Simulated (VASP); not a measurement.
# Electronic density of states of AgCl

Chlorargyrite (AgCl), cubic, space group Fm3̄m (No. 225), a = 5.496 Å. Computed with r²SCAN+rVV10 in VASP (10 × 10 × 10 k-points). The cell was relaxed with r²SCAN+rVV10. Zero is the top of the valence band.

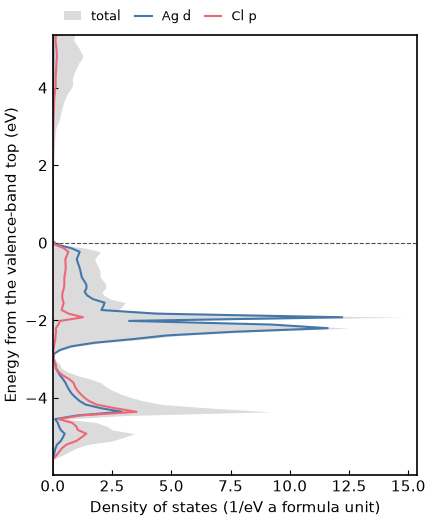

On the mesh of the run the filled and the empty states are 1.36 eV apart. From about −5.5 eV up to zero the filled states follow one another without a break and hold 16 electrons a formula unit; taken together they are mostly Ag d (about 60 %), then Cl p (20 %). The run's other 2 electrons a formula unit lie deeper. r²SCAN as a rule gives too small a gap, so the measured one is probably larger. Just above the gap the states are so sparse that the curve seems empty up to about 2.8 eV. Shares are parts of the total, and like the curves by orbital they count only what lies inside spheres round the atoms.

Run time: 3.2 min on 2 MPI ranks of AMD EPYC 7R43 (Zen 3), shared host (VASP, SCF and DOS, r2SCAN+rVV10, AgCl, 2 atoms, k-mesh 10×10×10, cutoff 400 eV).
